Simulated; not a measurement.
# ZrH₂ (triplet): correlated methods under varied settings at scale of all distances = 0.873

Aim: run ZrH₂ (triplet) at one geometry under a spread of methods and options, and see what each costs and gives.

Computed with an electronic-structure code, Gaussian basis. Level: the settings change from run to run.

21 further runs of the same task are left out: 8 for a known fault of the program, 13 that didn't finish.

## 1. What is computed

The geometry derives from a PBE0/def2-TZVP stationary point (not a proven minimum). All distances are scaled together. No spin-orbit coupling is included. Elements past krypton take def2 core potentials.

3 atoms, charge 0, spin multiplicity 3.

Atoms are counted from 1 here; the program's logs count them from 0.

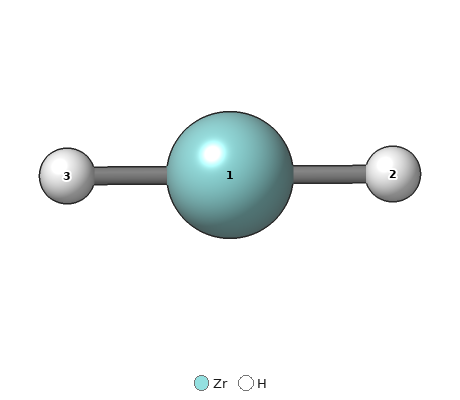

The geometry (zirconium light teal, hydrogen white); atoms are numbered from 1 in the order of the file.

## 2. CISD/def2-SVPD

Input file in.yaml:

```yaml
crystal:
  periodic: [false, false, false]
  atoms:
    - {symbol: Zr, position_ang: [0.000000, 0.000000, 0.000000]}
    - {symbol: H, position_ang: [0.000000, 0.000000, -1.713961]}
    - {symbol: H, position_ang: [0.000000, 0.000000, 1.713961]}
basis:
  gaussian: {orbitals: def2-SVPD}
magnetization: {spin_polarized: false, initial_magnetization: 2}
correlation: {active_space: {ras: {orbitals: [2, 2, 42], electrons: 6, max_holes: 2, max_particles: 2}, fixed_orbitals: true}}
```

Launch:

```bash
dft run in.yaml --threads 1 --pin off --events-out ev --progress --plain --max-ram 2393MiB
```

Standard output:

```text
Functional definition: HF
  name "HF"
  cite "Fock, Z. Phys. 61, 126 (1930) doi:10.1007/BF01340294"
  parent pbe
  exchange = exact_x
  correlation = 0
481 factors; integrals over basis functions are off by at most 1.1e-3 eV
mean field evaluation 1: about -1291.6345 eV, gradient 1.3e1 eV
mean field evaluation 2: about -1291.6351 eV, gradient 1.3e1 eV
mean field evaluation 4: about -1292.9087 eV, gradient 9.1e-1 eV
mean field evaluation 8: about -1293.0045 eV, gradient 4.4e-1 eV
mean field evaluation 16: about -1293.0660 eV, gradient 8.9e-3 eV
mean field evaluation 32: about -1293.8012 eV, gradient 3.0e-1 eV
mean field evaluation 64: about -1293.0563 eV, gradient 1.5e0 eV
mean field evaluation 96: about -1293.7396 eV, gradient 2.2e0 eV
mean field evaluation 128: about -1293.0659 eV, gradient 1.3e-2 eV
mean field evaluation 160: about -1292.8002 eV, gradient 5.6e0 eV
mean field -1293.81053118 eV, -47.5466600446 hartree, gradient 1.6e-6 eV, S^2 2.000000; 17 other end points of the search recorded, 0 dependent functions left out
reference -1293.81053118 eV, -47.5466600446 hartree; 8, 6 occupied and 42, 44 virtual orbitals, 481 factors
state -1296.06856981 eV, -47.6296414336 hartree
Total energy: -1296.06856981 eV, -47.6296414336 hartree
```

Run time: 2.7 s. Hardware: 1 thread of Arm Neoverse V1, shared host.

From the report: 10,696 determinants.

## 3. BCCD(T) on UHF/def2-SVP

Input file in.yaml:

```yaml
crystal:
  periodic: [false, false, false]
  atoms:
    - {symbol: Zr, position_ang: [0.000000, 0.000000, 0.000000]}
    - {symbol: H, position_ang: [0.000000, 0.000000, -1.713961]}
    - {symbol: H, position_ang: [0.000000, 0.000000, 1.713961]}
basis:
  gaussian: {orbitals: def2-SVP}
magnetization: {spin_polarized: true, initial_magnetization: 2}
hamiltonian: {pseudopotentials: {relativity: none}}
correlation: {method: bccd_t, electrons: outside_noble_gas}
```

The command is unchanged.

Standard output (excerpt; [...] marks lines left out):

```text
Functional definition: HF
  name "HF"
  cite "Fock, Z. Phys. 61, 126 (1930) doi:10.1007/BF01340294"
  parent pbe
[...]
440 factors; integrals over basis functions are off by at most 6.7e-4 eV
[...]
mean field -1293.89083793 eV, -47.5496112631 hartree, gradient 1.4e-6 eV, S^2 2.006971; 25 other end points of the search recorded, 0 dependent functions left out
determinant -1293.89083793 eV, -47.5496112631 hartree, with singles and doubles -1296.01448702 eV, -47.6276539278 hartree
determinant -1293.15074533 eV, -47.5224133619 hartree, with singles and doubles -1295.35760586 eV, -47.6035139904 hartree
determinant -1292.87264111 eV, -47.5121932201 hartree, with singles and doubles -1295.07150542 eV, -47.5929999930 hartree
determinant -1292.81257777 eV, -47.5099859332 hartree, with singles and doubles -1295.03494203 eV, -47.5916563135 hartree
[...]
determinant -1290.71676474 eV, -47.4329662249 hartree, with singles and doubles -1292.80821800 eV, -47.5098257146 hartree
determinant -1290.69209435 eV, -47.4320596048 hartree, with singles and doubles -1293.08046865 eV, -47.5198307414 hartree
determinant -1290.63491592 eV, -47.4299583362 hartree, with singles and doubles -1293.26521571 eV, -47.5266200708 hartree
determinant -1290.60331412 eV, -47.4287969915 hartree, with singles and doubles -1293.47298124 eV, -47.5342553129 hartree
4 core orbitals not correlated: weight in the atoms' cores, before any rotation towards them, 0.997 or more for the frozen orbitals, at most 0.002 for the correlated occupied ones
reference -1293.89083793 eV, -47.5496112631 hartree; 4, 2 occupied and 33, 35 virtual orbitals, 440 factors
second order -1.63953285 eV of doubles, -0.00000000 eV of singles
cycle   1  -2.12327403 eV  change    3.8e-4 eV  update   9.5e-4
[...]
cycle   7  -2.12352594 eV  change   -6.0e-6 eV  update   4.5e-6
perturbative correction -0.03067677 eV, -0.0011273507 hartree
Total energy: -1296.04504064 eV, -47.6287767528 hartree
```

It took 5 s on 1 thread of Arm Neoverse V1, shared host.

From the report: ⟨S²⟩ of the determinant 2.007 (pure triplet: 2.00); correlation -2.1542 eV; largest double amplitude 0.03.

## 4. CCSDT(Q) on ROHF/def2-SVP

Input file in.yaml:

```yaml
crystal:
  periodic: [false, false, false]
  atoms:
    - {symbol: Zr, position_ang: [0.000000, 0.000000, 0.000000]}
    - {symbol: H, position_ang: [0.000000, 0.000000, -1.713961]}
    - {symbol: H, position_ang: [0.000000, 0.000000, 1.713961]}
basis:
  gaussian: {orbitals: def2-SVP}
magnetization: {spin_polarized: false, initial_magnetization: 2}
correlation: {method: ccsdt_q, electrons: outside_noble_gas, diis_vectors: 12}
output: {forces: true}
```

Launched as before.

Standard output (excerpt; [...] marks lines left out):

```text
Functional definition: HF
  name "HF"
  cite "Fock, Z. Phys. 61, 126 (1930) doi:10.1007/BF01340294"
  parent pbe
[...]
725 factors; integrals over basis functions are off by at most 2.3e-7 eV
[...]
mean field -1293.79648688 eV, -47.5461439262 hartree, gradient 1.1e-6 eV, S^2 2.000000; 21 other end points of the search recorded, 0 dependent functions left out
[...]
determinant -1293.79648688 eV, -47.5461439262 hartree, with singles and doubles -1295.94724516 eV, -47.6251828352 hartree
determinant -1293.04030137 eV, -47.5183546212 hartree, with singles and doubles -1295.29213367 eV, -47.6011079317 hartree
determinant -1292.77416171 eV, -47.5085741692 hartree, with singles and doubles -1295.00084131 eV, -47.5904031352 hartree
determinant -1292.75467390 eV, -47.5078580054 hartree, with singles and doubles -1294.98754440 eV, -47.5899144825 hartree
[...]
determinant -1290.65749057 eV, -47.4307879394 hartree, with singles and doubles -1292.76361293 eV, -47.5081865085 hartree
4 core orbitals not correlated: weight in the atoms' cores, before any rotation towards them, 0.997 or more for the frozen orbitals, at most 0.002 for the correlated occupied ones
reference -1293.79648688 eV, -47.5461439262 hartree; 4, 2 occupied and 33, 35 virtual orbitals, 725 factors
second order -1.65470941 eV of doubles, -0.01039671 eV of singles
cycle   1  -2.01215493 eV  change   -3.5e-1 eV  update   4.9e-2
[...]
cycle  18  -2.19368984 eV  change   -1.2e-7 eV  update   2.0e-7
perturbative correction -0.00065450 eV, -0.0000240526 hartree
[...]
Total energy: -1295.99083122 eV, -47.6267845933 hartree
Atom 0 at     0.000000     0.000000     0.000000 Å, force     0.000000    -0.000000     0.000000 eV/Å
Atom 1 at     0.000000     0.000000    -1.713961 Å, force    -0.000000     0.000000    -3.840953 eV/Å
Atom 2 at     0.000000     0.000000     1.713961 Å, force    -0.000000    -0.000000     3.840953 eV/Å
Dipole moment:     0.000000    -0.000000    -0.000000 e Å
```

Wall time 57 s (1 thread of Arm Neoverse V1, shared host); peak memory 0.69 GiB.

From the report: correlation -2.1943 eV; T1 0.012; largest double amplitude 0.04.

## 5. All runs side by side

Where basis and cores are those of an earlier FCI/def2-SVP run (-1295.9905 eV), and the state is the same kind, the miss against it is given.

| level | correlated | functions | energy (eV) | from FCI (meV) | time |
| --- | --- | --- | --- | --- | --- |
| CISD/def2-SVPD | outside noble gas | 50 | -1296.0686 |  | 2.7 s |
| BCCD(T) on UHF/def2-SVP | outside noble gas | 41 | -1296.0450 |  | 5 s |
| CCSDT(Q) on ROHF/def2-SVP | outside noble gas | 41 | -1295.9908 | -0.4 | 57 s |

## 6. Summary of results

| quantity | value |
| --- | --- |
| runs | 3 |
| quickest | CISD/def2-SVPD, 2.7 s |
| slowest | CCSDT(Q) on ROHF/def2-SVP, 57 s |

What this shows: Total energies in different bases, with other cores or another treatment of relativity can't be set against each other. CCSDT(Q) on ROHF/def2-SVP took 21 times as long as CISD/def2-SVPD; the jobs differ in more than the method.
